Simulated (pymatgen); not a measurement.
# The Debye–Waller factor in a powder pattern: K₂FeC₄O₄

K₂FeC₄O₄ (space group Fddd, No. 70), with a = 5.543 Å, b = 11.557 Å and c = 23.072 Å. The lines were computed for X-rays of 0.7749 Å by kinematic theory, once with the atoms at rest and then with B factors that average 1.53 Å², 3.07 Å² and 6.14 Å². Each pattern is scaled to its strongest line; the right panel compares each line with its height for atoms at rest, relative to the line at the lowest angle.

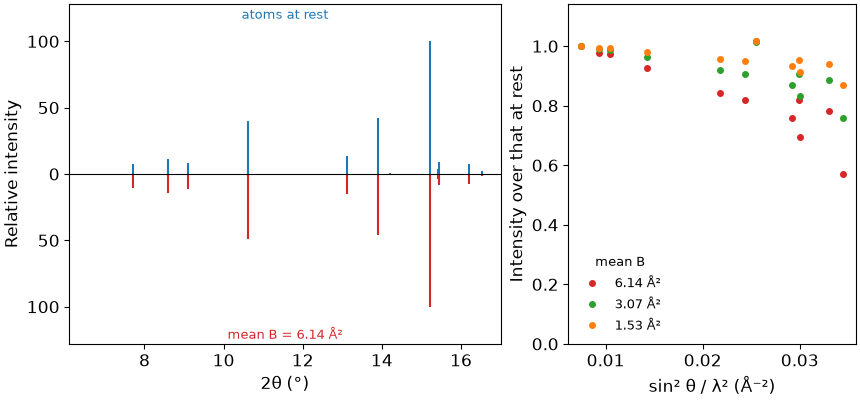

Thermal motion leaves every line where it is and weakens it by exp(−2B sin² θ/λ²), the more the higher the angle. (202) at 16.53°, the line at the highest angle that all runs share, keeps 57 % of its intensity when B averages 6.14 Å², measured against (004) at 7.70°. The formula with that mean B gives 72 %. The difference comes from the atoms' unlike B factors, which weigh differently in each line.

Run times and hardware (pymatgen, X-ray powder pattern, K2FeC4O4): 4 runs, 1.1 to 1.2 s each, on 1 thread of Arm Neoverse V2, shared host.
